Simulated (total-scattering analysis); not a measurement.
# Which pairs make the peaks of G(r)? The case of water

Water at 300 K, in a periodic box of 1200 atoms; classical molecular dynamics, SPC/E water (Berendsen, Grigera and Straatsma, J. Phys. Chem. 91, 6269 (1987)). The density is 1.00 g/cm³. All curves are averages over 12.5 ps.

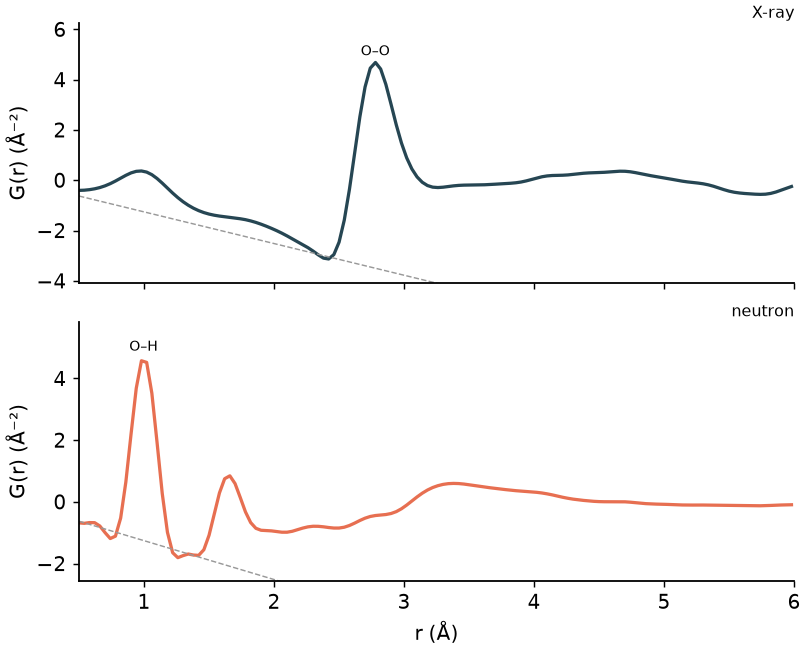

In the X-ray curve the peak at 2.78 Å comes mainly from O–O pairs. In the neutron curve the peak at 1.00 Å comes mainly from O–H pairs. X-rays bring out O–O (64 % of their weight at Q = 0, 9 % for neutrons), neutrons H–H (49 % against 4 %). Hydrogen is taken as deuterium. The dashed line is −4πρ₀r, with 0.1002 atoms per Å³, which an ideal G(r) follows below the shortest distance between atoms. The curves include the broadening of a measurement up to Q = 25 Å⁻¹ with a Lorch window.

Unless a measurement is named, the values are calculated.

The run (LAMMPS, dynamics of 63300 steps in all, H2O, 1200 atoms) took 5.8 min on 1 thread of Arm Neoverse V1, shared host.
